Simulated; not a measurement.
**AlGe (doublet): correlated methods under varied settings at distance Ge1–Al2 = 5.326 Å**

Aim: run AlGe (doublet) at one geometry under a spread of methods and options, and see what each costs and gives.

Computed with an electronic-structure code, Gaussian basis. Level: the settings change from run to run.

34 further runs of the same task are left out: 4 for a known fault of the program, 24 that didn't finish, 6 set aside as unsound or not needed. Runs told in other sessions of the task aren't counted.

### Step 1. The geometry

The geometry derives from a PBE0/def2-TZVP stationary point (not a proven minimum). One bond is set to the value named and the two fragments are kept rigid. No spin-orbit coupling is included. The filled d shell of Ge may be among the frozen orbitals whatever the setting's name suggests.

2 atoms, charge 0, spin multiplicity 2.

Atoms are counted from 1 here; the program's logs count them from 0.

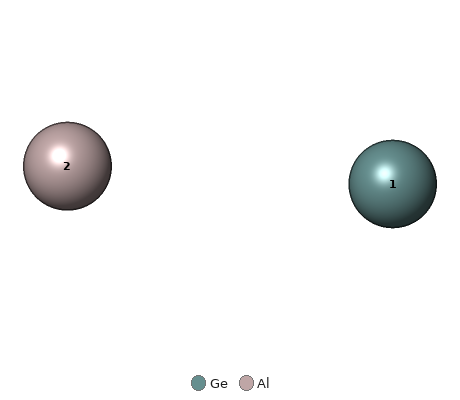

The geometry (germanium teal, aluminium light grey); atoms are numbered from 1 in the order of the file.

### Step 2. MP2 on UHF/cc-pVDZ

Input file in.yaml:

```yaml
crystal:
  periodic: [false, false, false]
  atoms:
    - {symbol: Ge, position_ang: [0.000000, 0.000000, 0.000000]}
    - {symbol: Al, position_ang: [0.000000, 0.000000, 5.326000]}
basis:
  gaussian: {orbitals: cc-pVDZ, fitting: {mean_field: def2-universal-jkfit}}
magnetization: {spin_polarized: true, initial_magnetization: 1}
correlation: {method: mp2, electrons: outside_noble_gas}
accuracy: high
scf: {lower_state_search: light}
```

On the command line:

```
$ dft run in.yaml --threads 1 --pin off --events-out ev --progress --plain --max-ram 2393MiB
```

Standard output:

```text
Functional definition: HF
  name "HF"
  cite "Fock, Z. Phys. 61, 126 (1930) doi:10.1007/BF01340294"
  parent pbe
  exchange = exact_x
  correlation = 0
394 factors; integrals over basis functions are off by at most 5.2e-2 eV
mean field evaluation 1: about -63049.4095 eV, gradient 6.7e0 eV
mean field evaluation 2: about -63049.5493 eV, gradient 1.0e1 eV
mean field evaluation 4: about -63051.9473 eV, gradient 3.6e0 eV
mean field evaluation 8: about -63051.9470 eV, gradient 3.6e0 eV
mean field evaluation 16: about -63053.2668 eV, gradient 3.3e-1 eV
mean field evaluation 32: about -63053.2824 eV, gradient 1.8e-2 eV
mean field evaluation 64: about -63053.2833 eV, gradient 7.9e-1 eV
mean field evaluation 96: about -63053.2781 eV, gradient 1.8e-1 eV
mean field evaluation 128: about -63053.2606 eV, gradient 3.3e-1 eV
mean field evaluation 160: about -63053.2679 eV, gradient 1.0e-7 eV
mean field evaluation 192: about -63053.2622 eV, gradient 2.8e-3 eV
mean field evaluation 224: about -63051.0780 eV, gradient 3.4e-7 eV
mean field -63053.31600707 eV, -2317.1666241874 hartree, gradient 1.8e-8 eV, S^2 1.773562; 25 other end points of the search recorded, 0 dependent functions left out
19 core orbitals not correlated: weight in the atoms' cores, before any rotation towards them, 1.000 or more for the frozen orbitals, at most 0.000 for the correlated occupied ones
reference -63053.31600707 eV, -2317.1666241874 hartree; 4, 3 occupied and 22, 23 virtual orbitals, 394 factors
second order -1.93369031 eV of doubles, -0.00000000 eV of singles
Total energy: -63055.24969738 eV, -2317.2376859955 hartree
```

Wall time 10 s (1 thread of Arm Neoverse V1, shared host).

From the report: ⟨S²⟩ of the determinant 1.774 (pure doublet: 0.75). The determinant of MP2 (⟨S²⟩ 1.77) is far from a pure spin state, so its energy mixes those of several spin states; that is harmless only where they are near-degenerate.

### Step 3. CASCI(3,2)/cc-pVDZ

Input file in.yaml:

```yaml
crystal:
  periodic: [false, false, false]
  atoms:
    - {symbol: Ge, position_ang: [0.000000, 0.000000, 0.000000]}
    - {symbol: Al, position_ang: [0.000000, 0.000000, 5.326000]}
basis:
  gaussian: {orbitals: cc-pVDZ}
magnetization: {spin_polarized: false, initial_magnetization: 1}
correlation: {active_space: {window: {electrons: 3, orbitals: 2}, fixed_orbitals: true}}
output: {forces: true}
```

The command is unchanged.

Standard output, cut to the lines that bear on the results:

```text
Functional definition: HF
  name "HF"
  cite "Fock, Z. Phys. 61, 126 (1930) doi:10.1007/BF01340294"
  parent pbe
[...]
511 factors; integrals over basis functions are off by at most 1.8e-4 eV
[...]
mean field -63051.55679827 eV, -2317.1019744562 hartree, gradient 1.1e-6 eV, S^2 0.750000; 22 other end points of the search recorded, 0 dependent functions left out
reference -63051.55679827 eV, -2317.1019744562 hartree; 23, 22 occupied and 22, 23 virtual orbitals, 511 factors
state -63051.55679827 eV, -2317.1019744562 hartree
[...]
Total energy: -63051.55679827 eV, -2317.1019744562 hartree
Atom 0 at     0.000000     0.000000     0.000000 Å, force     0.000000    -0.000000     0.054037 eV/Å
Atom 1 at     0.000000     0.000000     5.326000 Å, force    -0.000000     0.000000    -0.054037 eV/Å
Dipole moment:     0.000000     0.000000    -0.123196 e Å
```

It took 5.5 s on 1 thread of Arm Neoverse V1, shared host.

From the report: 1 determinant; active occupations 2.00, 1.00. With so small a space the active step adds no correlation: the energy is the mean field's.

### Step 4. CCSD(T) on UHF/def2-SVPD

Input file in.yaml:

```yaml
crystal:
  periodic: [false, false, false]
  atoms:
    - {symbol: Ge, position_ang: [0.000000, 0.000000, 0.000000]}
    - {symbol: Al, position_ang: [0.000000, 0.000000, 5.326000]}
basis:
  gaussian: {orbitals: def2-SVPD}
magnetization: {spin_polarized: true, initial_magnetization: 1}
correlation: {method: ccsd_t, electrons: outside_noble_gas}
```

The command is unchanged.

Standard output, cut to the lines that bear on the results:

```text
Functional definition: HF
  name "HF"
  cite "Fock, Z. Phys. 61, 126 (1930) doi:10.1007/BF01340294"
  parent pbe
[...]
578 factors; integrals over basis functions are off by at most 4.3e-4 eV
[...]
mean field -63044.72929350 eV, -2316.8510682839 hartree, gradient 7.3e-9 eV, S^2 1.778607; 45 other end points of the search recorded, 0 dependent functions left out
determinant -63044.72929350 eV, -2316.8510682839 hartree, with singles and doubles -63047.63338618 eV, -2316.9577917214 hartree
determinant -63044.69930876 eV, -2316.8499663648 hartree, with singles and doubles -63047.60086333 eV, -2316.9565965285 hartree
determinant -63044.69108114 eV, -2316.8496640053 hartree, with singles and doubles -63047.59329238 eV, -2316.9563183012 hartree
determinant -63044.68120800 eV, -2316.8493011741 hartree, with singles and doubles -63047.59543222 eV, -2316.9563969389 hartree
[...]
determinant -63044.29712582 eV, -2316.8351864146 hartree, with singles and doubles -63047.20820192 eV, -2316.9421664881 hartree
determinant -63044.28016374 eV, -2316.8345630694 hartree, with singles and doubles -63047.20204927 eV, -2316.9419403823 hartree
determinant -63042.48298123 eV, -2316.7685178305 hartree, with singles and doubles -63046.79241900 eV, -2316.9268867474 hartree
19 core orbitals not correlated: weight in the atoms' cores, before any rotation towards them, 1.000 or more for the frozen orbitals, at most 0.000 for the correlated occupied ones
reference -63044.72929350 eV, -2316.8510682839 hartree; 4, 3 occupied and 39, 40 virtual orbitals, 578 factors
second order -2.00688022 eV of doubles, -0.00000000 eV of singles
cycle   1  -2.88244461 eV  change   -1.0e-7 eV  update   3.4e-6
perturbative correction -0.05180826 eV, -0.0019039186 hartree
WARN: the results are in doubt because among natural orbitals the method converges to other amplitudes
Total energy: -63047.66354637 eV, -2316.9589000880 hartree
In doubt: among natural orbitals the method converges to other amplitudes
```

Wall time 78 s (1 thread of Arm Neoverse V1, shared host).

From the report: ⟨S²⟩ of the determinant 1.779 (pure doublet: 0.75); correlation -2.9343 eV; T1 0.013; largest double amplitude 0.11. The determinant of CCSD(T) (⟨S²⟩ 1.78) is far from a pure spin state, so its energy mixes those of several spin states; high orders of coupled cluster remove much of that, low ones don't. The program marks this result as in doubt; its last lines say why.

### Step 5. CCSD(T) on UHF/def2-SVPD

in.yaml, as its differences from that of step 4:

```diff
@@ -9 +9,2 @@
 correlation: {method: ccsd_t, electrons: outside_noble_gas}
+output: {forces: true}
```

The command is unchanged.

Standard output, cut to the lines that bear on the results:

```text
Functional definition: HF
  name "HF"
  cite "Fock, Z. Phys. 61, 126 (1930) doi:10.1007/BF01340294"
  parent pbe
[...]
578 factors; integrals over basis functions are off by at most 4.3e-4 eV
[...]
mean field -63044.72929350 eV, -2316.8510682839 hartree, gradient 7.3e-9 eV, S^2 1.778607; 45 other end points of the search recorded, 0 dependent functions left out
determinant -63044.72929350 eV, -2316.8510682839 hartree, with singles and doubles -63047.63338618 eV, -2316.9577917214 hartree
determinant -63044.69930876 eV, -2316.8499663648 hartree, with singles and doubles -63047.60086333 eV, -2316.9565965285 hartree
determinant -63044.69108114 eV, -2316.8496640053 hartree, with singles and doubles -63047.59329238 eV, -2316.9563183012 hartree
determinant -63044.68120800 eV, -2316.8493011741 hartree, with singles and doubles -63047.59543222 eV, -2316.9563969389 hartree
[...]
19 core orbitals not correlated: weight in the atoms' cores, before any rotation towards them, 1.000 or more for the frozen orbitals, at most 0.000 for the correlated occupied ones
reference -63044.72929350 eV, -2316.8510682839 hartree; 4, 3 occupied and 39, 40 virtual orbitals, 578 factors
second order -2.00688022 eV of doubles, -0.00000000 eV of singles
cycle   1  -2.88244457 eV  change   -6.9e-8 eV  update   3.4e-6
[...]
cycle  18  -2.88244433 eV  change    1.4e-9 eV  update   9.8e-9
perturbative correction -0.05180836 eV, -0.0019039219 hartree
WARN: the results are in doubt because among natural orbitals the method converges to other amplitudes
[...]
Total energy: -63047.66354619 eV, -2316.9589000813 hartree
Atom 0 at     0.000000     0.000000     0.000000 Å, force    -0.000000    -0.000000     0.068837 eV/Å
Atom 1 at     0.000000     0.000000     5.326000 Å, force     0.000000     0.000000    -0.068837 eV/Å
Dipole moment:    -0.000000    -0.000000     0.115725 e Å
In doubt: among natural orbitals the method converges to other amplitudes
```

Wall time 83 s (1 thread of Arm Neoverse V1, shared host).

From the report: ⟨S²⟩ of the determinant 1.779 (pure doublet: 0.75); correlation -2.9343 eV; T1 0.013; largest double amplitude 0.11. The determinant of CCSD(T) (⟨S²⟩ 1.78) is far from a pure spin state, so its energy mixes those of several spin states; high orders of coupled cluster remove much of that, low ones don't. Mind the lines of doubt at the end of the log.

### Step 6. CCSD on ROHF/cc-pVDZ

Input file in.yaml:

```yaml
crystal:
  periodic: [false, false, false]
  atoms:
    - {symbol: Ge, position_ang: [0.000000, 0.000000, 0.000000]}
    - {symbol: Al, position_ang: [0.000000, 0.000000, 5.326000]}
basis:
  gaussian: {orbitals: cc-pVDZ}
magnetization: {spin_polarized: false, initial_magnetization: 1}
correlation: {method: ccsd, electrons: outside_noble_gas}
```

The command is unchanged.

Standard output, cut to the lines that bear on the results:

```text
Functional definition: HF
  name "HF"
  cite "Fock, Z. Phys. 61, 126 (1930) doi:10.1007/BF01340294"
  parent pbe
[...]
511 factors; integrals over basis functions are off by at most 1.8e-4 eV
[...]
mean field -63051.55679827 eV, -2317.1019744562 hartree, gradient 1.1e-6 eV, S^2 0.750000; 28 other end points of the search recorded, 0 dependent functions left out
[...]
determinant -63051.55679827 eV, -2317.1019744562 hartree, with singles and doubles -63055.01465896 eV, -2317.2290484929 hartree
determinant -63051.55113242 eV, -2317.1017662401 hartree, with singles and doubles -63055.01025803 eV, -2317.2288867616 hartree
determinant -63051.49546256 eV, -2317.0997204104 hartree, with singles and doubles -63054.96466918 eV, -2317.2272114023 hartree
determinant -63051.47611215 eV, -2317.0990092962 hartree, with singles and doubles -63054.94724558 eV, -2317.2265710968 hartree
[...]
determinant -63050.99840660 eV, -2317.0814539408 hartree, with singles and doubles -63056.04736300 eV, -2317.2669996661 hartree
determinant -63050.99840660 eV, -2317.0814539407 hartree, with singles and doubles -63055.56203587 eV, -2317.2491642233 hartree
unrestricted determinant -63053.31732265 eV, -2317.1666725341 hartree, S^2 1.7736
19 core orbitals not correlated: weight in the atoms' cores, before any rotation towards them, 1.000 or more for the frozen orbitals, at most 0.000 for the correlated occupied ones
reference -63050.99840660 eV, -2317.0814539408 hartree; 4, 3 occupied and 22, 23 virtual orbitals, 511 factors
second order -3.05783675 eV of doubles, -0.05986706 eV of singles
cycle   1  -5.04895629 eV  change    1.1e-7 eV  update   2.7e-6
[...]
cycle   3  -5.04895101 eV  change    1.3e-6 eV  update   1.9e-6
WARN: the results are in doubt because among natural orbitals the method converges to other amplitudes
Total energy: -63056.04735761 eV, -2317.2669994682 hartree
In doubt: among natural orbitals the method converges to other amplitudes
```

It took 28 s on 1 thread of Arm Neoverse V1, shared host.

From the report: correlation -5.0490 eV; T1 0.325; largest double amplitude 0.13. Mind the lines of doubt at the end of the log.

### Step 7. CISD/6-31G*

Input file in.yaml:

```yaml
crystal:
  periodic: [false, false, false]
  atoms:
    - {symbol: Ge, position_ang: [0.000000, 0.000000, 0.000000]}
    - {symbol: Al, position_ang: [0.000000, 0.000000, 5.326000]}
basis:
  gaussian: {orbitals: "6-31G*"}
magnetization: {spin_polarized: false, initial_magnetization: 1}
correlation: {active_space: {ras: {orbitals: [3, 1, 31], electrons: 7, max_holes: 2, max_particles: 2}, fixed_orbitals: true}}
output: {forces: true}
```

Same command.

Standard output, cut to the lines that bear on the results:

```text
Functional definition: HF
  name "HF"
  cite "Fock, Z. Phys. 61, 126 (1930) doi:10.1007/BF01340294"
  parent pbe
[...]
475 factors; integrals over basis functions are off by at most 3.7e-4 eV
[...]
mean field -63044.24557497 eV, -2316.8332919555 hartree, gradient 1.6e-6 eV, S^2 0.750000; 20 other end points of the search recorded, 0 dependent functions left out
reference -63044.24557497 eV, -2316.8332919555 hartree; 23, 22 occupied and 31, 32 virtual orbitals, 475 factors
state -63047.20403604 eV, -2316.9420133947 hartree
[...]
Total energy: -63047.20403604 eV, -2316.9420133947 hartree
Atom 0 at     0.000000     0.000000     0.000000 Å, force    -0.000000    -0.000000     0.071201 eV/Å
Atom 1 at     0.000000     0.000000     5.326000 Å, force     0.000000     0.000000    -0.071201 eV/Å
Dipole moment:     0.000000    -0.000000     0.116950 e Å
```

It took 7.5 s on 1 thread of Arm Neoverse V1, shared host.

From the report: 6,653 determinants.

### Step 8. CCSDT(Q) on ROHF/6-31G

Input file in.yaml:

```yaml
crystal:
  periodic: [false, false, false]
  atoms:
    - {symbol: Ge, position_ang: [0.000000, 0.000000, 0.000000]}
    - {symbol: Al, position_ang: [0.000000, 0.000000, 5.326000]}
basis:
  gaussian: {orbitals: 6-31G}
magnetization: {spin_polarized: false, initial_magnetization: 1}
correlation: {method: ccsdt_q, electrons: outside_noble_gas}
```

Same command.

Standard output, cut to the lines that bear on the results:

```text
Functional definition: HF
  name "HF"
  cite "Fock, Z. Phys. 61, 126 (1930) doi:10.1007/BF01340294"
  parent pbe
[...]
643 factors; integrals over basis functions are off by at most 1.5e-7 eV
[...]
mean field -63043.00932735 eV, -2316.7878606935 hartree, gradient 2.9e-6 eV, S^2 0.750000; 27 other end points of the search recorded, 0 dependent functions left out
[...]
determinant -63043.00932735 eV, -2316.7878606935 hartree, with singles and doubles -63044.91557327 eV, -2316.8579139392 hartree
determinant -63043.00391126 eV, -2316.7876616561 hartree, with singles and doubles -63044.91074235 eV, -2316.8577364060 hartree
determinant -63042.95229289 eV, -2316.7857647160 hartree, with singles and doubles -63044.88149863 eV, -2316.8566617191 hartree
determinant -63042.93211150 eV, -2316.7850230636 hartree, with singles and doubles -63044.83354764 eV, -2316.8548995528 hartree
[...]
determinant -63041.80488131 eV, -2316.7435981179 hartree, with singles and doubles -63045.99510419 eV, -2316.8975859686 hartree
determinant -63041.73203356 eV, -2316.7409210127 hartree, with singles and doubles -63045.97351322 eV, -2316.8967925152 hartree
[...]
unrestricted determinant -63044.56329072 eV, -2316.8449677943 hartree, S^2 1.7508
19 core orbitals not correlated: weight in the atoms' cores, before any rotation towards them, 1.000 or more for the frozen orbitals, at most 0.000 for the correlated occupied ones
reference -63042.48491773 eV, -2316.7685889954 hartree; 4, 3 occupied and 19, 20 virtual orbitals, 643 factors
second order -1.94822175 eV of doubles, -0.01289849 eV of singles
cycle   1  -2.15611691 eV  change   -6.9e-1 eV  update   1.5e-1
[...]
cycle  81  -3.53509690 eV  change   -7.2e-8 eV  update   2.3e-7
perturbative correction -0.00554043 eV, -0.0002036070 hartree
WARN: these amplitudes may be one of several solutions (largest doubles amplitude 0.66, level shift 2.90 eV)
Total energy: -63046.02555505 eV, -2316.8987050172 hartree
```

Run time: 41 s. Hardware: 1 thread of Arm Neoverse V1, shared host.

From the report: correlation -3.5406 eV; T1 0.128; largest double amplitude 0.66. The report flags that the cluster equations may have other roots.

### Step 9. MP2 on UHF/cc-pVDZ

Input file in.yaml:

```yaml
crystal:
  periodic: [false, false, false]
  atoms:
    - {symbol: Ge, position_ang: [0.000000, 0.000000, 0.000000]}
    - {symbol: Al, position_ang: [0.000000, 0.000000, 5.326000]}
basis:
  gaussian: {orbitals: cc-pVDZ}
magnetization: {spin_polarized: true, initial_magnetization: 1}
correlation: {method: mp2, electrons: outside_noble_gas}
```

Same command.

Standard output, cut to the lines that bear on the results:

```text
Functional definition: HF
  name "HF"
  cite "Fock, Z. Phys. 61, 126 (1930) doi:10.1007/BF01340294"
  parent pbe
[...]
511 factors; integrals over basis functions are off by at most 1.8e-4 eV
[...]
mean field -63053.31732265 eV, -2317.1666725341 hartree, gradient 6.1e-9 eV, S^2 1.773562; 24 other end points of the search recorded, 0 dependent functions left out
19 core orbitals not correlated: weight in the atoms' cores, before any rotation towards them, 1.000 or more for the frozen orbitals, at most 0.000 for the correlated occupied ones
reference -63053.31732265 eV, -2317.1666725341 hartree; 4, 3 occupied and 22, 23 virtual orbitals, 511 factors
second order -1.93358680 eV of doubles, -0.00000000 eV of singles
Total energy: -63055.25090946 eV, -2317.2377305383 hartree
```

Wall time 11 s (1 thread of Arm Neoverse V1, shared host).

From the report: ⟨S²⟩ of the determinant 1.774 (pure doublet: 0.75). The determinant of MP2 (⟨S²⟩ 1.77) is far from a pure spin state, so its energy mixes those of several spin states; that is harmless only where they are near-degenerate.

### Step 10. CCSD(T)/cc-pVDZ

Input file in.yaml:

```yaml
crystal:
  periodic: [false, false, false]
  atoms:
    - {symbol: Ge, position_ang: [0.000000, 0.000000, 0.000000]}
    - {symbol: Al, position_ang: [0.000000, 0.000000, 5.326000]}
basis:
  gaussian: {orbitals: cc-pVDZ}
magnetization: {spin_polarized: false, initial_magnetization: 1}
hamiltonian: {xc: {name: PBE0}}
correlation: {method: ccsd_t, electrons: outside_noble_gas}
```

Launched as before.

Standard output, cut to the lines that bear on the results:

```text
Functional definition: PBE0
  name "PBE0"
  cite "Adamo & Barone, J. Chem. Phys. 110, 6158 (1999) doi:10.1063/1.478522"
  cite "Perdew, Burke & Ernzerhof, Phys. Rev. Lett. 77, 3865 (1996) doi:10.1103/PhysRevLett.77.3865"
  parent pbe
[...]
511 factors; integrals over basis functions are off by at most 1.8e-4 eV
[...]
mean field -63098.97351984 eV, -2318.8445068339 hartree, gradient 1.5e-6 eV, S^2 0.750000; 14 other end points of the search recorded, 0 dependent functions left out
[...]
unrestricted determinant -63053.31732259 eV, -2317.1666725316 hartree, S^2 1.7736
19 core orbitals not correlated: weight in the atoms' cores, before any rotation towards them, 1.000 or more for the frozen orbitals, at most 0.000 for the correlated occupied ones
reference -63050.67340057 eV, -2317.0695101896 hartree; 4, 3 occupied and 22, 23 virtual orbitals, 511 factors
second order -3.35367148 eV of doubles, -0.19914515 eV of singles
cycle   1  -3.51962992 eV  change   -9.7e-1 eV  update   1.4e-1
[...]
cycle  38  -4.73759545 eV  change    2.8e-6 eV  update   3.4e-6
perturbative correction -0.58739530 eV, -0.0215863792 hartree
WARN: these amplitudes may be one of several solutions (largest doubles amplitude 0.56, level shift 4.10 eV)
Total energy: -63055.99839132 eV, -2317.2651999902 hartree
```

Run time: 20 s. Hardware: 1 thread of Arm Neoverse V1, shared host.

From the report: correlation -5.3250 eV; T1 0.108; largest double amplitude 0.56. The orbitals are Kohn-Sham ones, so correlation energy and T1 don't compare with those on Hartree-Fock orbitals. The report flags that the cluster equations may have other roots.

### Step 11. All runs side by side

 † marks a result that the program doubts.

```csv
level,correlated,functions,energy (eV),time
MP2 on UHF/cc-pVDZ,outside noble gas,45,-63055.2497,10 s
"CASCI(3,2)/cc-pVDZ",,45,-63051.5568,5.5 s
CCSD(T) on UHF/def2-SVPD †,outside noble gas,62,-63047.6635,78 s
CCSD(T) on UHF/def2-SVPD †,outside noble gas,62,-63047.6635,83 s
CCSD on ROHF/cc-pVDZ †,outside noble gas,45,-63056.0474,28 s
CISD/6-31G*,outside noble gas,54,-63047.2040,7.5 s
CCSDT(Q) on ROHF/6-31G †,outside noble gas,42,-63046.0256,41 s
MP2 on UHF/cc-pVDZ,outside noble gas,45,-63055.2509,11 s
CCSD(T)/cc-pVDZ (on PBE0 orbitals) †,outside noble gas,45,-63055.9984,20 s
```

### Step 12. Summary of results

```
quantity                             value
    runs                                 9
quickest         CASCI(3,2)/cc-pVDZ, 5.5 s
 slowest  CCSD(T) on UHF/def2-SVPD †, 83 s
```

**Reading.** Total energies in different bases, with other cores or another treatment of relativity can't be set against each other. «valence» and «outside noble gas» are the program's key words; the logs give how many orbitals each freezes, and for Ga to Kr the 3d shell needn't follow the word's plain sense. CCSD(T) on UHF/def2-SVPD † took 15 times as long as CASCI(3,2)/cc-pVDZ; the jobs differ in more than the method.
